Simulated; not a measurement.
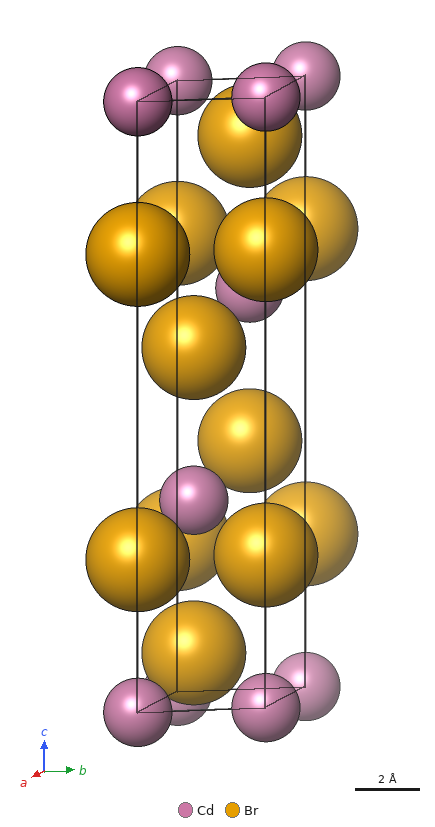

Drawn in the space-filling manner and seen slightly off an axis. Lines trace the edges of the conventional unit cell.

CdBr2, space group R-3m (No. 166), a = 4.12 Å, b = 4.12 Å, c = 19.49 Å, α = 90.00°, β = 90.00°, γ = 120.00°.

All computed values are from DFT LDA, scalar-relativistic, plane waves, PAW. Settings: a cutoff energy of 420 eV, k-points about 0.20 Å⁻¹ apart, Gaussian smearing of 0.02 eV, no spin polarisation.

**Is it conducting or gapped at this level?**

A semiconductor at this level, with a gap of 2.19 eV on the k-mesh (the true edges may lie between mesh points, so the gap can be somewhat smaller).

**What pressure does the calculation give for this cell?**

The computed pressure is -5.5 GPa (stretched: it would shrink).

It derives from a structure as deposited in the Crystallography Open Database. The cell was then strained or its atoms displaced on purpose. The program was used for an electronic-structure calculation on it.

At this level of theory the cell isn't at rest (stretched, at -5 GPa and forces up to 0.8 eV/Å), so its distances can differ from those at equilibrium, the more so the softer the solid.

Timing: the LDA single point behind this (3 atoms in its input) took 8.7 s of wall time on one thread (processor not recorded). The program was a development build.
